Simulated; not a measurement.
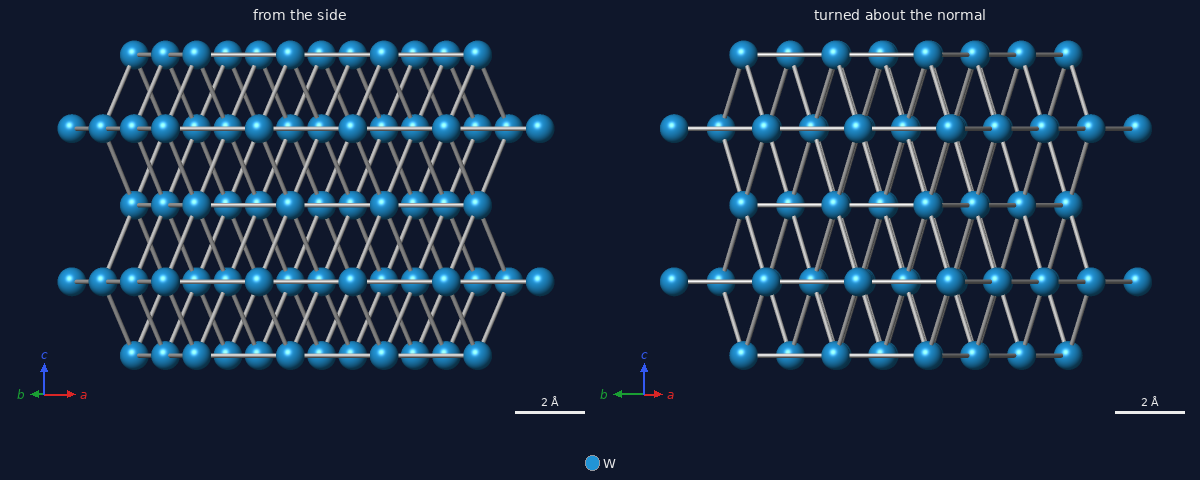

A ball-and-stick picture of a periodic slab, seen from the side and turned about the normal. The surface normal points up in side views; the vacuum is left out. 4×3 cells are drawn in the plane, with atoms at the edges repeated.

The cell holds 5 W. The slab was cut from bulk W (Im-3m).

### Read the thickness off the scale bar.

About 9 Å from the lowest to the highest atom.

### Count the planes and say what each contains, starting at the top.

Five planes: W / W / W / W / W.

### Name the surface by its Miller indices.

(1 1 0).

Method used: unnamed code, DFT LDA, scalar-relativistic, plane waves, PAW. It ran with a 420 eV plane-wave basis, k-points on a 13×13×1 grid, Gaussian smearing of 0.1 eV, no spin polarisation.

### Give the work function of each face.

5.04 eV on both faces.

The structure was taken from a structure based on an entry of the Materials Project, from which, or from its relaxed cell, a slab was cut. The atoms were relaxed in a fixed cell with the program, DFT LDA, scalar-relativistic, plane waves, PAW.

Cost: the LDA relaxation behind this (5 atoms in its input) took 26 s (wall time) on 4 threads of Intel Xeon 6975P-C (Granite Rapids), with a peak memory of 0.65 GiB. The host was shared, so the time is rough. The program was a development build.
